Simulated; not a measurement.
## Sb_F in MgF2 (P4_2/mnm), charge −2

Wanted: the geometry of Sb_F at charge −2 in MgF2 (P4_2/mnm), and the states that it brings. We take a cell of 72 host atoms with 1 F taken out and 1 Sb put in.

Calculated with an electronic-structure code; plane-wave PAW DFT, PBEsol; relaxation and single points of a defect supercell at fixed charge in a uniform background.

### Step 1. The structure

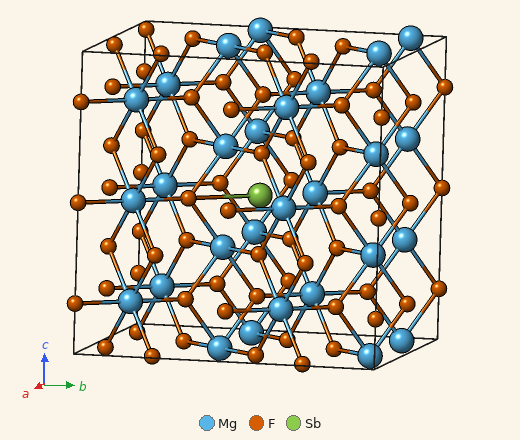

The starting structure, seen slightly off an axis (magnesium blue, fluorine orange, antimony green). Bonds to atoms that aren't drawn are left out. Some periodic images of atoms are drawn too.

The cell holds 72 atoms: 24 Mg, 47 F and 1 Sb. Cell: a = 9.279 Å, b = 9.279 Å, c = 9.191 Å, α = 90.0°, β = 90.0°, γ = 90.0°. It derives from MgF2 (space group P4_2/mnm). Nearest the centre at fractional (0.402, 0.598, 0.500): Sb28 at 0.00 Å, Mg25 at 1.99 Å, Mg62 at 2.00 Å, Mg68 at 2.00 Å, F48 at 2.58 Å, F35 at 2.82 Å, F9 at 2.82 Å, F29 at 2.82 Å. The cell carries charge −2.

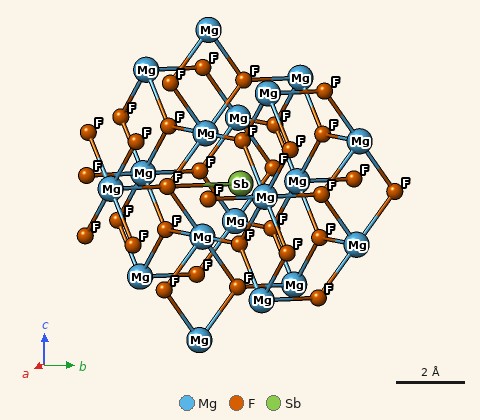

The atoms within 5 Å of the centre.

Structure file:

```xyz
72
Lattice="9.2787 0.0000 0.0000 0.0000 9.2787 0.0000 0.0000 0.0000 9.1909" Properties=species:S:1:pos:R:3 pbc="T T T"
Mg    2.3197    2.3197    1.5318
Mg    0.0000    0.0000    0.0000
F     3.2315    3.2315    0.0000
F     3.7276    0.9118    1.5318
F     1.4079    1.4079    0.0000
F     0.9118    3.7276    1.5318
Mg    2.3197    2.3197    4.5955
Mg    0.0000    0.0000    3.0636
F     3.2315    3.2315    3.0636
F     3.7276    0.9118    4.5955
F     1.4079    1.4079    3.0636
F     0.9118    3.7276    4.5955
Mg    2.3197    2.3197    7.6591
Mg    0.0000    0.0000    6.1273
F     3.2315    3.2315    6.1273
F     3.7276    0.9118    7.6591
F     1.4079    1.4079    6.1273
F     0.9118    3.7276    7.6591
Mg    2.3197    6.9591    1.5318
Mg    0.0000    4.6394    0.0000
F     3.2315    7.8709    0.0000
F     3.7276    5.5512    1.5318
F     1.4079    6.0472    0.0000
F     0.9118    8.3669    1.5318
Mg    2.3197    6.9591    4.5955
Mg    0.0000    4.6394    3.0636
F     3.2315    7.8709    3.0636
Sb    3.7276    5.5512    4.5955
F     1.4079    6.0472    3.0636
F     0.9118    8.3669    4.5955
Mg    2.3197    6.9591    7.6591
Mg    0.0000    4.6394    6.1273
F     3.2315    7.8709    6.1273
F     3.7276    5.5512    7.6591
F     1.4079    6.0472    6.1273
F     0.9118    8.3669    7.6591
Mg    6.9591    2.3197    1.5318
Mg    4.6394    0.0000    0.0000
F     7.8709    3.2315    0.0000
F     8.3669    0.9118    1.5318
F     6.0472    1.4079    0.0000
F     5.5512    3.7276    1.5318
Mg    6.9591    2.3197    4.5955
Mg    4.6394    0.0000    3.0636
F     7.8709    3.2315    3.0636
F     8.3669    0.9118    4.5955
F     6.0472    1.4079    3.0636
F     5.5512    3.7276    4.5955
Mg    6.9591    2.3197    7.6591
Mg    4.6394    0.0000    6.1273
F     7.8709    3.2315    6.1273
F     8.3669    0.9118    7.6591
F     6.0472    1.4079    6.1273
F     5.5512    3.7276    7.6591
Mg    6.9591    6.9591    1.5318
Mg    4.6394    4.6394    0.0000
F     7.8709    7.8709    0.0000
F     8.3669    5.5512    1.5318
F     6.0472    6.0472    0.0000
F     5.5512    8.3669    1.5318
Mg    6.9591    6.9591    4.5955
Mg    4.6394    4.6394    3.0636
F     7.8709    7.8709    3.0636
F     8.3669    5.5512    4.5955
F     6.0472    6.0472    3.0636
F     5.5512    8.3669    4.5955
Mg    6.9591    6.9591    7.6591
Mg    4.6394    4.6394    6.1273
F     7.8709    7.8709    6.1273
F     8.3669    5.5512    7.6591
F     6.0472    6.0472    6.1273
F     5.5512    8.3669    7.6591
```

Screening for the image-charge correction: ε∞ = (2.03, 2.03, 2.06), ε0 = (5.73, 5.73, 4.84), from a response run on this crystal (DFPT, PBEsol) at that run's own cell.

The cell's shortest repeat is 9.2 Å.

### Step 2. Relaxation, PBEsol

Random displacements of about 0.05 Å break the site symmetry at the start, so that the relaxation can reach a distorted minimum if there is one. Forces are taken at one point at (¼, ¼, ¼). The cell holds 2 electrons more than the neutral one, with a uniform background that keeps it neutral on the whole.

Contents of qm2.relax/input.yaml:

```yaml
crystal:
  lattice:
    - [4.63936861, 0.0, 0.0]
    - [0.0, 4.63936861, 0.0]
    - [0.0, 0.0, 3.06364118]
  atoms:
    - { symbol: Mg, position: [0.5, 0.5, 0.5] }
    - { symbol: Mg, position: [0.0, 0.0, 0.0] }
    - { symbol: F, position: [0.69653738, 0.69653738, 0.0] }
    - { symbol: F, position: [0.80346262, 0.19653738, 0.5] }
    - { symbol: F, position: [0.30346262, 0.30346262, 0.0] }
    - { symbol: F, position: [0.19653738, 0.80346262, 0.5] }
  supercell: [2, 2, 3]
  defects: [{ substitution: { at: 27, symbol: Sb } }]
total_charge: -2
basis:
  ecutwfc: 420
  xc_grid: 2
hamiltonian:
  xc: pbesol
  pseudopotentials: { kind: paw, paw: { folder: soft_1 }, xc_functional: pbe }
kpoints:
  mp_grid: { grid: [1, 1, 1], shift: [0.25, 0.25, 0.25] }
scf:
  occupations: { method: fixed }
  max_iter: 100
output:
  forces: true
  charged_corrections: { epsilon: [2.03, 2.03, 2.06], static_epsilon: [5.73, 5.73, 4.84] }
relax:
  f_tol: 0.02
  max_steps: 80
  random_displacement: { amplitude: 0.05, seed: 7304 }
checkpoint:
  write: "../qm2.relax.run"
  compress: false
  write_wavefunctions: true
  write_every: 100000
```

Run with:

```
> dft run input.yaml --threads 4 --pin off --max-ram 15073MiB --backend cpu --events-out ev --progress --plain --runs-dir out
```

Numbers of over 12 decimals in the logs are rounded to 6 here.

Output:

```text
[... repeated set-up lines and file paths are left out, and long positions are rounded to six places ...]
Engine: dft, x86_64-unknown-linux-gnu
Pseudopotentials: kind: paw
Pseudopotential: Mg, paw, valence charge 10, recommended cutoff 420 eV (normal), soft_1/Mg.paw
Pseudopotential: F, paw, valence charge 7, recommended cutoff 420 eV (normal), soft_1/F.paw
Pseudopotential: Sb, paw, valence charge 15, recommended cutoff 420 eV (normal), soft_1/Sb.paw
Functional definition: PBEsol
  exchange = pbesol_x
  correlation = pbesol_c
Crystal: 72 atoms, lattice volume = 791.292 Å³
Basis set: ecut = 420 eV, 15483 PW (Γ), exchange–correlation on 128×128×128 points (8 copies of the dense FFT grid, shifted against one another)
Bands: 365, of which v1, the nominal top of the filled ones, is band 293 counted from 1 (292 counted from 0)
Symmetry: 1 space group operations
k-points: 1
Non-local potential: Mg, projectors of the file, l = 0: 3, l = 1: 2, l = 2: 1
Non-local potential: F, projectors of the file, l = 0: 2, l = 1: 2, l = 2: 1
Non-local potential: Sb, projectors of the file, l = 0: 2, l = 1: 2, l = 2: 2, l = 3: 1
PAW form: soft (Blöchl's): semilocal exchange-correlation on the pseudo side does not see the compensation charge
PAW frozen core: Mg, regenerated for the run's functional, and the local potential with it (the file was generated under x = pbe(κ = 0.804, μ = 0.219515), c = pbe(β = 0.066725))
PAW frozen core: F, regenerated for the run's functional, and the local potential with it (the file was generated under x = pbe(κ = 0.804, μ = 0.219515), c = pbe(β = 0.066725))
PAW frozen core: Sb, regenerated for the run's functional, and the local potential with it (the file was generated under x = pbe(κ = 0.804, μ = 0.219515), c = pbe(β = 0.066725))
PAW one-centre angular grid: Mg, 110 points (default); XC on 64 Gauss nodes
PAW one-centre angular grid: F, 110 points (default); XC on 64 Gauss nodes
PAW one-centre angular grid: Sb, 590 points (default); XC on 64 Gauss nodes
Initial density: superposition of atomic densities (chi_scale 0.1, normalization cell, long waves 19 % of neutral atoms scaled as one to the charged cell's electrons (reshape's long-wave potential 1.19 eV rms, cloud 1.98 Å wide))
Initial wavefunctions: pseudopotential atomic-orbital guess
Functional: x = pbesol(κ = 0.804, μ = 0.123457), c = pbesol(β = 0.046)
SCF iter   1: F=—  HF=-90059.196918 eV  |F-HF|=—  |Δ(HF+E_count)|=         —  Δρ=1.32e-1  dr2=1.56e2  ethr=3.10e-3  ⟨swp⟩=6.0  Hψ=1373  notcnv=0  defer=68
preconditioner: auto → Resta (q_TF=auto, 2.595 Å⁻¹)  ε∞=3.1  [insulator: Δε(μ)=4.682 eV  Ē_g=17.764 eV  n_scr=250 (ndim 8)  ℏωp=25.9 eV  f_vac=0.004  ε∞_Penn≈3.1]
SCF iter   2: F=—  HF=-90012.928664 eV  |F-HF|=—  |Δ(HF+E_count)|=    4.63e1  Δρ=5.02e-2  dr2=3.25e1  ethr=3.10e-3  ⟨swp⟩=4.0  Hψ=698  notcnv=0  defer=68
SCF iter   3: F=—  HF=-90003.697327 eV  |F-HF|=—  |Δ(HF+E_count)|=    9.23e0  Δρ=2.06e-2  dr2=5.76e0  ethr=3.10e-3  ⟨swp⟩=3.0  Hψ=603  notcnv=0  defer=69
SCF iter   4: F=—  HF=-90002.393272 eV  |F-HF|=—  |Δ(HF+E_count)|=    1.30e0  Δρ=9.35e-3  dr2=2.69e0  ethr=9.82e-4  ⟨swp⟩=3.0  Hψ=603  notcnv=0  defer=70
SCF iter   5: F=—  HF=-90002.276262 eV  |F-HF|=—  |Δ(HF+E_count)|=   1.17e-1  Δρ=5.01e-3  dr2=7.04e-1  ethr=4.59e-4  ⟨swp⟩=2.0  Hψ=398  notcnv=0  defer=69
SCF iter   6: F=—  HF=-90002.201999 eV  |F-HF|=—  |Δ(HF+E_count)|=   7.43e-2  Δρ=3.02e-3  dr2=3.27e-1  ethr=1.20e-4  ⟨swp⟩=2.0  Hψ=590  notcnv=0  defer=70
SCF iter   7: F=—  HF=-90002.158916 eV  |F-HF|=—  |Δ(HF+E_count)|=   4.31e-2  Δρ=1.78e-3  dr2=1.23e-1  ethr=5.58e-5  ⟨swp⟩=3.0  Hψ=303  notcnv=0  defer=70
SCF iter   8: F=—  HF=-90002.140300 eV  |F-HF|=—  |Δ(HF+E_count)|=   1.86e-2  Δρ=6.65e-4  dr2=2.14e-2  ethr=2.11e-5  ⟨swp⟩=3.0  Hψ=305  notcnv=0  defer=70
SCF iter   9: F=—  HF=-90002.136956 eV  |F-HF|=—  |Δ(HF+E_count)|=   3.34e-3  Δρ=8.86e-5  dr2=8.62e-5  ethr=3.65e-6  ⟨swp⟩=2.0  Hψ=396  notcnv=0  defer=70
SCF iter  10: F=—  HF=-90002.138998 eV  |F-HF|=—  |Δ(HF+E_count)|=   2.04e-3  Δρ=7.18e-5  dr2=5.87e-5  ethr=1.47e-8  ⟨swp⟩=3.0  Hψ=563  notcnv=0  defer=70
SCF iter  11: F=-90002.138984 eV  HF=-90002.138988 eV  |F-HF|=3.13e-6  |Δ(HF+E_count)|=   1.02e-5  Δρ=2.01e-5  dr2=4.39e-6  ethr=1.71e-9  ⟨swp⟩=3.0  Hψ=1309  notcnv=0
SCF 1 converged in 11 iterations: F = -90002.138984 eV  dr2 = 4.39e-6
  greatest PAW one-centre occupation: 1.001 electrons in one spin orbital (limit 2), on the Mg atom at site 24 (counted from 0), in its partial waves of l = 1
relax step   1: F+E_penalty+E_count = -90002.13898445 eV  Δ(F+E_penalty+E_count) = +0.000e0 eV  max|allowed force component| = 1.037e1 eV/Å  Δτ_max = 0.0000 Å  (11 SCF iters, dr2 threshold 1.00e-5 eV, accepted)
[... the SCF cycles and remarks between the steps are left out from here to the last step ...]
relax step   2: F+E_penalty+E_count = -90007.59631809 eV  Δ(F+E_penalty+E_count) = -5.457e0 eV  max|allowed force component| = 4.903e0 eV/Å  Δτ_max = 0.1962 Å  (8 SCF iters, dr2 threshold 1.00e-4 eV, accepted)
relax step   3: F+E_penalty+E_count = -90011.34746376 eV  Δ(F+E_penalty+E_count) = -3.751e0 eV  max|allowed force component| = 1.187e0 eV/Å  Δτ_max = 0.1948 Å  (6 SCF iters, dr2 threshold 1.00e-4 eV, accepted)
relax step   4: F+E_penalty+E_count = -90012.95390513 eV  Δ(F+E_penalty+E_count) = -1.606e0 eV  max|allowed force component| = 4.442e-1 eV/Å  Δτ_max = 0.1959 Å  (6 SCF iters, dr2 threshold 8.81e-5 eV, accepted)
relax step   5: F+E_penalty+E_count = -90013.41709009 eV  Δ(F+E_penalty+E_count) = -4.632e-1 eV  max|allowed force component| = 3.898e-1 eV/Å  Δτ_max = 0.2000 Å  (6 SCF iters, dr2 threshold 1.23e-5 eV, accepted)
relax step   6: F+E_penalty+E_count = -90013.68534869 eV  Δ(F+E_penalty+E_count) = -2.683e-1 eV  max|allowed force component| = 3.288e-1 eV/Å  Δτ_max = 0.1981 Å  (6 SCF iters, dr2 threshold 2.13e-5 eV, accepted)
relax step   7: F+E_penalty+E_count = -90013.93470844 eV  Δ(F+E_penalty+E_count) = -2.494e-1 eV  max|allowed force component| = 3.660e-1 eV/Å  Δτ_max = 0.2000 Å  (6 SCF iters, dr2 threshold 7.69e-5 eV, accepted)
relax step   8: F+E_penalty+E_count = -90014.21612054 eV  Δ(F+E_penalty+E_count) = -2.814e-1 eV  max|allowed force component| = 3.452e-1 eV/Å  Δτ_max = 0.1977 Å  (6 SCF iters, dr2 threshold 9.53e-5 eV, accepted)
relax step   9: F+E_penalty+E_count = -90014.49846463 eV  Δ(F+E_penalty+E_count) = -2.823e-1 eV  max|allowed force component| = 2.391e-1 eV/Å  Δτ_max = 0.2000 Å  (6 SCF iters, dr2 threshold 1.00e-4 eV, accepted)
relax step  10: F+E_penalty+E_count = -90014.60917521 eV  Δ(F+E_penalty+E_count) = -1.107e-1 eV  max|allowed force component| = 2.066e-1 eV/Å  Δτ_max = 0.2000 Å  (6 SCF iters, dr2 threshold 2.74e-5 eV, accepted)
relax step  11: F+E_penalty+E_count = -90014.63026924 eV  Δ(F+E_penalty+E_count) = -2.109e-2 eV  max|allowed force component| = 1.167e-1 eV/Å  Δτ_max = 0.2000 Å  (6 SCF iters, dr2 threshold 2.05e-5 eV, accepted)
relax step  12: F+E_penalty+E_count = -90014.63250397 eV  Δ(F+E_penalty+E_count) = -2.235e-3 eV  max|allowed force component| = 3.021e-1 eV/Å  Δτ_max = 0.1927 Å  (7 SCF iters, dr2 threshold 4.35e-6 eV, accepted)
relax step  13: F+E_penalty+E_count = -90014.71343064 eV  Δ(F+E_penalty+E_count) = -8.093e-2 eV  max|allowed force component| = 9.171e-2 eV/Å  Δτ_max = 0.1610 Å  (6 SCF iters, dr2 threshold 2.91e-5 eV, accepted)
relax step  14: F+E_penalty+E_count = -90014.69756663 eV  Δ(F+E_penalty+E_count) = +1.586e-2 eV  max|allowed force component| = 2.445e-1 eV/Å  Δτ_max = 0.1016 Å  (8 SCF iters, dr2 threshold 7.75e-7 eV, rejected (line search))
SCF iter   1: F=—  HF=-90014.770748 eV  |F-HF|=—  |Δ(HF+E_count)|=         —  Δρ=5.12e-3  dr2=2.07e-1  ethr=3.01e-4  ⟨swp⟩=5.0  Hψ=789  notcnv=0  defer=70
SCF iter   2: F=—  HF=-90014.724111 eV  |F-HF|=—  |Δ(HF+E_count)|=   4.66e-2  Δρ=2.39e-3  dr2=2.91e-2  ethr=3.54e-5  ⟨swp⟩=3.0  Hψ=616  notcnv=0  defer=70
SCF iter   3: F=—  HF=-90014.719696 eV  |F-HF|=—  |Δ(HF+E_count)|=   4.41e-3  Δρ=6.04e-4  dr2=1.73e-3  ethr=4.97e-6  ⟨swp⟩=3.0  Hψ=578  notcnv=0  defer=70
SCF iter   4: F=—  HF=-90014.719869 eV  |F-HF|=—  |Δ(HF+E_count)|=   1.73e-4  Δρ=3.25e-4  dr2=4.40e-4  ethr=2.95e-7  ⟨swp⟩=2.0  Hψ=577  notcnv=0  defer=70
SCF iter   5: F=—  HF=-90014.719787 eV  |F-HF|=—  |Δ(HF+E_count)|=   8.27e-5  Δρ=5.26e-5  dr2=1.32e-5  ethr=7.51e-8  ⟨swp⟩=2.0  Hψ=489  notcnv=0  defer=68
SCF iter   6: F=—  HF=-90014.721356 eV  |F-HF|=—  |Δ(HF+E_count)|=   1.57e-3  Δρ=1.59e-5  dr2=1.25e-6  ethr=2.26e-9  ⟨swp⟩=2.0  Hψ=643  notcnv=0  defer=68
SCF iter   7: F=—  HF=-90014.721356 eV  |F-HF|=—  |Δ(HF+E_count)|=   3.57e-8  Δρ=9.28e-6  dr2=3.88e-7  ethr=2.13e-10  ⟨swp⟩=2.0  Hψ=494  notcnv=0  defer=68
SCF iter   8: F=-90014.721356 eV  HF=-90014.721356 eV  |F-HF|=2.12e-9  |Δ(HF+E_count)|=   6.94e-8  Δρ=1.26e-6  dr2=1.24e-8  ethr=1.71e-11  ⟨swp⟩=3.0  Hψ=1159  notcnv=0
SCF 15 converged in 8 iterations: F = -90014.721356 eV  dr2 = 1.24e-8
relax step  15: F+E_penalty+E_count = -90014.72135640 eV  Δ(F+E_penalty+E_count) = -7.926e-3 eV  max|allowed force component| = 1.410e-2 eV/Å  Δτ_max = 0.0298 Å  (8 SCF iters, accepted)
NSCF: frozen V_eff on 1 k-points
the band table was solved once a step of the walk had ended and its energy, with any forces and stress, was formed, with the checks that follow a solve (1453 applications of the Hamiltonian). They found nothing against the state; [...]
SCF converged after 8 iterations
Free energy (F): -90014.721356 eV
Harris-Foulkes:  -90014.721356 eV  (|F-HF|=2.12e-9)
Internal energy: -90014.721356 eV  (E = F + TS)
E sigma→0 (E₀):  -90014.721356 eV
Fermi energy:    7.497757 eV
--- Per-component energies (eV) ---
  E_band       = -9806.890823
  E_kinetic    = 11253.489978
  E_local      = -66493.199990  (includes V_loc(G=0)·N_el)
  E_nonlocal   = 9202.232621
  E_hartree    = 23309.780641
  E_xc         = -4351.334963
  E_vxc        = -5585.502888  (∫ρ·V_xc dr)
  E_paw        = -20749.905037  (= ΣΔE_a)
  E_vpaw       = -4803.499859  (= ΣTr[D̂ρ^β])
  E_aug_tail   = 0.029086  (compensation charges beyond the density's cutoff)
  E_ewald      = -42189.553048
  E_core_change = 3.739356  (= ΣΔE_core)
  E_smearing   = -0.000000  (= −TS)
  E_closure    = -0.000000  (closes the sum)
  E_deformation_potential = -26.582733  (in the stress; not in F)
  Σ components = -90014.721356   (vs F -90014.721356, Δ=0.00e0)
--- Forces (eV/Å), atoms counted from 1 ---
  atom   1  Mg     0.00207013     0.00213735    -0.00172674
  atom   2  Mg    -0.01318127     0.01082358     0.00028824
  [... 12 atoms left out ...]
  atom  15  F     -0.00116695    -0.00251129    -0.00120692
  [... 9 atoms left out ...]
  atom  25  Mg    -0.00300863    -0.00342523     0.00029634
  [... 2 atoms left out ...]
  atom  28  Sb    -0.01199285     0.00874871     0.00164681
  atom  29  F     -0.00078252     0.00106747    -0.00382115
  [... 3 atoms left out ...]
  atom  33  F      0.00185861     0.00187807     0.00427588
  [... 1 atom left out ...]
  atom  35  F      0.00027618     0.00203313     0.00432993
  [... 12 atoms left out ...]
  atom  48  F     -0.00240708     0.00353357    -0.00064922
  [... 13 atoms left out ...]
  atom  62  Mg     0.00782813    -0.00533224     0.00134378
  [... 5 atoms left out ...]
  atom  68  Mg     0.00716522    -0.00681923     0.00193326
  [... 2 atoms left out ...]
  atom  71  F     -0.00652397     0.00188139    -0.00323377
  [... 1 atom left out ...]
  max |Σ_I F_I| component: 1.97e-4 eV/Å
--- Charged-cell corrections in eV (Makov–Payne, q = -2.000 e, ε = [5.730, 5.730, 4.840]) ---
  F (periodic)     = -90014.721356  (uncorrected; the corrections below are reported, never added to it)
  E_corr1          = +1.627891  (monopole, q²α_M/2ε̄L, of the cell on which ε is isotropic)
  F Makov-Payne    = -90013.093466  (F + E_corr1; no measured alignment; for a localised charge, not one spread in a band: unchecked)
  no potential alignment in this run, which stands beside a crystal: run the host's input off dft write-host-input, and read the two finished runs by dft place-levels (neither reads a slab, a wire or a sheet, whose cell leaves a vacuum)
--- Band table (eV) ---
  k-point 0: bands = ["-68.3447", "-68.3437", "-68.1455", "-68.1443", [... 357 left out ...] "18.1300", "18.1750", "18.1963", "18.2845"]
--- Relaxed structure (15 steps of the walk, 14 accepted, 0 SCFs on fresh bases) ---
  F+E_penalty+E_count = -90014.72135640 eV   max|allowed force component| = 1.410e-2 eV/Å
  atoms:
    - { symbol: Mg, position: [0.255412, 0.242922, 0.166276] }
    - { symbol: Mg, position: [-0.005326, -0.002919, -0.000460] }
    [... 12 atoms left out ...]
    - { symbol: F, position: [0.347388, 0.349846, 0.668688] }
    [... 9 atoms left out ...]
    - { symbol: Mg, position: [0.152802, 0.706164, 0.499708] }
    [... 2 atoms left out ...]
    - { symbol: Sb, position: [0.430325, 0.715342, 0.499027] }
    - { symbol: F, position: [0.130770, 0.641421, 0.303063] }
    [... 3 atoms left out ...]
    - { symbol: F, position: [0.307134, 0.918593, 0.719821] }
    [... 1 atom left out ...]
    - { symbol: F, position: [0.130954, 0.641241, 0.696255] }
    [... 12 atoms left out ...]
    - { symbol: F, position: [0.594972, 0.380364, 0.499548] }
    [... 13 atoms left out ...]
    - { symbol: Mg, position: [0.511649, 0.495409, 0.329835] }
    [... 5 atoms left out ...]
    - { symbol: Mg, position: [0.511367, 0.495715, 0.668942] }
    [... 2 atoms left out ...]
    - { symbol: F, position: [0.700553, 0.614119, 0.674387] }
    [... 1 atom left out ...]
```

It took 2.4 min on 4 threads of Intel Xeon Platinum 8175M at 2.50GHz (Skylake/Cascade Lake), shared host; peak memory 1.9 GiB; 9 min of CPU time.

(Part 1 of 2 ends here.)

[Logs are printed without paths, hosts, clocks, repeated set-up lines and the standing remarks that a program may print on its own settings, such as how far it seeks lower states.]

[Hosts, paths, dates, database ids (printed as entryN), source tags and the programs' standing remarks are cut or masked in the printed files.]

[A defect's name tells the site on which it was built; relaxed atoms can leave that site.]

[For some hosts the program warned that the k-mesh of the response run may be too coarse for force constants and the static dielectric constant; such warnings are not shown here.]
